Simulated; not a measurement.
# Geometry relaxation of SiH4

- system: SiH4
- method: RKS PBE0-D4/def2-TZVP

Figures and captions count atoms from 1; the log counts them from 0 in places.

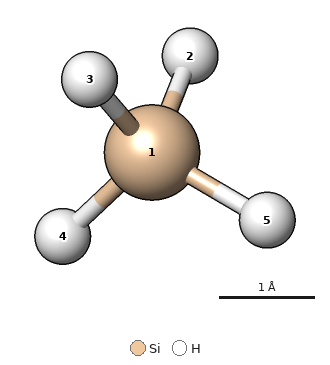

The structure as given in the input (ball-and-stick view, seen at a tilt; atoms are numbered from 1 in the order of the input).

The input:
```yaml
crystal:
  periodic: [false, false, false]
  atoms:
    - {symbol: Si, position_ang: [1.333235, -0.657825, 0.000098]}
    - {symbol: H, position_ang: [0.312062, 0.282822, 0.619898]}
    - {symbol: H, position_ang: [2.172897, 0.176998, -0.881708]}
    - {symbol: H, position_ang: [2.074428, -1.168746, 1.174955]}
    - {symbol: H, position_ang: [0.607999, -1.724671, -0.715245]}
basis:
  gaussian: {orbitals: def2-TZVP}
hamiltonian: {xc: pbe0, dispersion: d4}
relax: {f_tol: 0.005, max_steps: 200}
```

Launched with:
```bash
dft run in.yaml --threads 8 --pin off --events-out ev --progress --plain --max-ram 19148MiB
```

Output:
```
Functional definition: PBE0
  name "PBE0"
  cite "Adamo & Barone, J. Chem. Phys. 110, 6158 (1999) doi:10.1063/1.478522"
  cite "Perdew, Burke & Ernzerhof, Phys. Rev. Lett. 77, 3865 (1996) doi:10.1103/PhysRevLett.77.3865"
  parent pbe
  parameter a = 0.25
  parameter kappa = 0.804
  parameter beta = 0.06672455060314922
  exchange = (1 - a)*pbe_x(kappa = kappa, mu = beta*pi^2/3) + a*exact_x
  correlation = pbe_c(beta = beta)
444 factors; their error is unknown
mean field evaluation 1: about -7938.7294 eV, gradient 8.6e0 eV
mean field evaluation 2: about -7938.9534 eV, gradient 3.9e0 eV
mean field evaluation 4: about -7938.9994 eV, gradient 8.8e-2 eV
mean field evaluation 8: about -7939.0331 eV, gradient 2.4e-3 eV
mean field -7939.03305682 eV, -291.7540835682 hartree, gradient 3.2e-5 eV, S^2 0.000000; 0 other end points of the search recorded, 0 dependent functions left out
the calculation of the forces begins
reference -7939.03308354 eV, -291.7540845503 hartree; 9, 9 occupied and 52, 52 virtual orbitals, 444 factors
relax step   1: F+E_penalty+E_count = -7939.06765668 eV  Δ(F+E_penalty+E_count) = +0.000e0 eV  max|allowed force component| = 8.212e-1 eV/Å  Δτ_max = 0.0000 Å  (19 SCF iters, accepted)
these checks for a lower state are left out or cut short: starts, cluster_reference, orbital_swaps, neighbouring_geometries, increment
444 factors; their error is unknown
mean field evaluation 16: about -7939.0803 eV, gradient 5.0e-5 eV
mean field -7939.08034655 eV, -291.7558214338 hartree, gradient 5.0e-5 eV, S^2 0.000000; 0 other end points of the search recorded, 0 dependent functions left out
the calculation of the forces begins
reference -7939.08037348 eV, -291.7558224233 hartree; 9, 9 occupied and 52, 52 virtual orbitals, 444 factors
relax step   2: F+E_penalty+E_count = -7939.11493592 eV  Δ(F+E_penalty+E_count) = -4.728e-2 eV  max|allowed force component| = 1.958e-1 eV/Å  Δτ_max = 0.0771 Å  (19 SCF iters, accepted)
these checks for a lower state are left out or cut short: starts, cluster_reference, orbital_swaps, neighbouring_geometries, increment
444 factors; their error is unknown
mean field -7939.08119352 eV, -291.7558525594 hartree, gradient 3.1e-5 eV, S^2 0.000000; 0 other end points of the search recorded, 0 dependent functions left out
the calculation of the forces begins
reference -7939.08122037 eV, -291.7558535460 hartree; 9, 9 occupied and 52, 52 virtual orbitals, 444 factors
relax step   3: F+E_penalty+E_count = -7939.11576048 eV  Δ(F+E_penalty+E_count) = -8.246e-4 eV  max|allowed force component| = 1.509e-1 eV/Å  Δτ_max = 0.0370 Å  (19 SCF iters, accepted)
these checks for a lower state are left out or cut short: starts, cluster_reference, orbital_swaps, neighbouring_geometries, increment
444 factors; their error is unknown
mean field -7939.08539254 eV, -291.7560068704 hartree, gradient 2.6e-5 eV, S^2 0.000000; 0 other end points of the search recorded, 0 dependent functions left out
the calculation of the forces begins
reference -7939.08541943 eV, -291.7560078587 hartree; 9, 9 occupied and 52, 52 virtual orbitals, 444 factors
relax step   4: F+E_penalty+E_count = -7939.11997357 eV  Δ(F+E_penalty+E_count) = -4.213e-3 eV  max|allowed force component| = 4.170e-3 eV/Å  Δτ_max = 0.0109 Å  (20 SCF iters, accepted)
444 factors; their error is unknown
mean field evaluation 32: about -7939.0516 eV, gradient 7.9e-2 eV
```

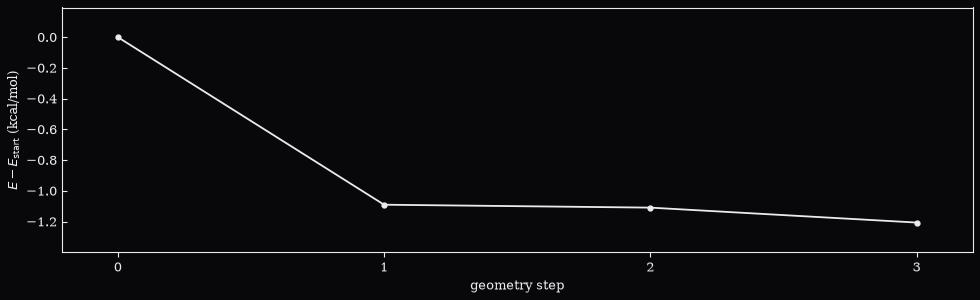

Progress of the relaxation, step by step (the first geometry is step 0 here and step 1 in the log).

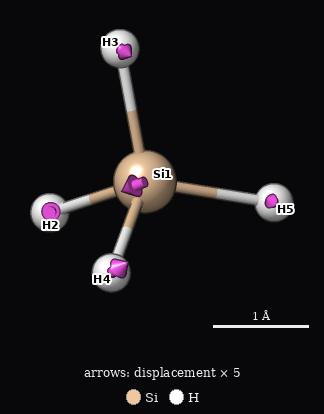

The starting structure with the displacements as pink arrows, magnified 5 times (ball-and-stick view, seen at a tilt). The two geometries are laid on each other by the best rigid fit. The energy falls by 1.21 kcal/mol in 3 geometry steps. Largest force component: 0.82 eV/Å at the start, 0.0042 eV/Å at the end. The atom that moves furthest after the best rigid fit is Si1 (0.065 Å). Largest moves by element: Si 0.065 Å, H 0.055 Å. Among the contacts that change: Si1–H2 1.520 → 1.484 Å, Si1–H3 1.476 → 1.484 Å. Among the angles that change: H2–Si1–H4 103.1° → 109.5°, H3–Si1–H5 113.5° → 109.5°, H2–Si1–H3 106.0° → 109.5°. (Atoms are counted from 1 in the order of the input.)

```
mean field -7939.08539254 eV, -291.7560068704 hartree, gradient 2.6e-5 eV, S^2 0.000000; 1 other end points of the search recorded, 0 dependent functions left out
the calculation of the forces begins
reference -7939.08541943 eV, -291.7560078587 hartree; 9, 9 occupied and 52, 52 virtual orbitals, 444 factors
Total energy: -7939.12000047 eV, -291.7572786883 hartree
Atom 0 at     1.300109    -0.618222     0.039694 Å, force     0.001868    -0.001302    -0.000241 eV/Å
Atom 1 at     0.273457     0.293436     0.603952 Å, force    -0.002971     0.003647     0.003519 eV/Å
Atom 2 at     2.185252     0.141263    -0.878686 Å, force     0.002308     0.002353    -0.003251 eV/Å
Atom 3 at     2.109890    -1.195685     1.141856 Å, force     0.000646    -0.000528     0.003231 eV/Å
Atom 4 at     0.631913    -1.712214    -0.708819 Å, force    -0.001852    -0.004170    -0.003257 eV/Å
Dipole moment:    -0.000022     0.000067     0.000095 e Å
```

Trajectory as extended XYZ (Å, eV, eV/Å), 4 frames, from step=1 to step=4:
```
5
Properties=species:S:1:pos:R:3:forces:R:3 step=1 energy=-7939.06766
Si    1.3332   -0.6578    0.0001   -0.7460   0.8212   0.7547
H     0.3121    0.2828    0.6199    0.2491  -0.3358  -0.3313
H     2.1729    0.1770   -0.8817    0.1857  -0.1311  -0.1559
H     2.0744   -1.1687    1.1750    0.2326  -0.2067  -0.1321
H     0.6080   -1.7247   -0.7152    0.0785  -0.1476  -0.1354
5
Properties=species:S:1:pos:R:3:forces:R:3 step=2 energy=-7939.11494
Si    1.2942   -0.6113    0.0466    0.0210   0.0161   0.0527
H     0.2500    0.3067    0.6028    0.1958  -0.1420  -0.0478
H     2.1909    0.1302   -0.8776   -0.0437   0.0456   0.0220
H     2.1251   -1.2078    1.1319   -0.1187   0.0951  -0.0174
H     0.6404   -1.7093   -0.7057   -0.0544  -0.0148  -0.0094
5
Properties=species:S:1:pos:R:3:forces:R:3 step=3 energy=-7939.11576
Si    1.3000   -0.6183    0.0395    0.0006  -0.0035  -0.0055
H     0.2813    0.2870    0.6008   -0.1426   0.1258   0.0759
H     2.1791    0.1360   -0.8725    0.1178   0.1014  -0.1231
H     2.1035   -1.1911    1.1344    0.1122  -0.0807   0.1509
H     0.6366   -1.7051   -0.7041   -0.0880  -0.1431  -0.0982
5
Properties=species:S:1:pos:R:3:forces:R:3 step=4 energy=-7939.11997
Si    1.3001   -0.6182    0.0397    0.0019  -0.0013  -0.0002
H     0.2735    0.2934    0.6040   -0.0030   0.0036   0.0035
H     2.1853    0.1413   -0.8787    0.0023   0.0024  -0.0033
H     2.1099   -1.1957    1.1419    0.0006  -0.0005   0.0032
H     0.6319   -1.7122   -0.7088   -0.0019  -0.0042  -0.0033
```

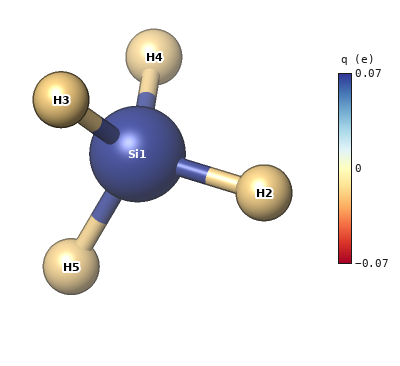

Mulliken charges, as the colour of each atom (ball-and-stick view, seen at an oblique angle; atoms are numbered from 1 in the order of the input; Mulliken charges depend strongly on the basis). By element: Si +0.07 and H −0.02 e.

Key numbers:

```json
{"quantity": "outcome", "value": "converged"}
{"quantity": "total energy", "value": "−7939.1200 eV"}
{"quantity": "mean-field energy", "value": "−7939.0854 eV"}
{"quantity": "dispersion energy", "value": "−0.0346 eV"}
{"quantity": "SCF solution under orbital rotations", "value": "stable"}
{"quantity": "largest force (length of the vector) at the end", "value": "0.006 eV/Å"}
{"quantity": "dipole moment", "value": "0.00 D"}
{"quantity": "hardware", "value": "8 threads of Oxide Virtual Turin-like, 27 GiB of memory available, shared host"}
{"quantity": "wall time", "value": "1.2 s (CPU time 4.2 s)"}
{"quantity": "peak memory", "value": "0.6 GiB"}
```
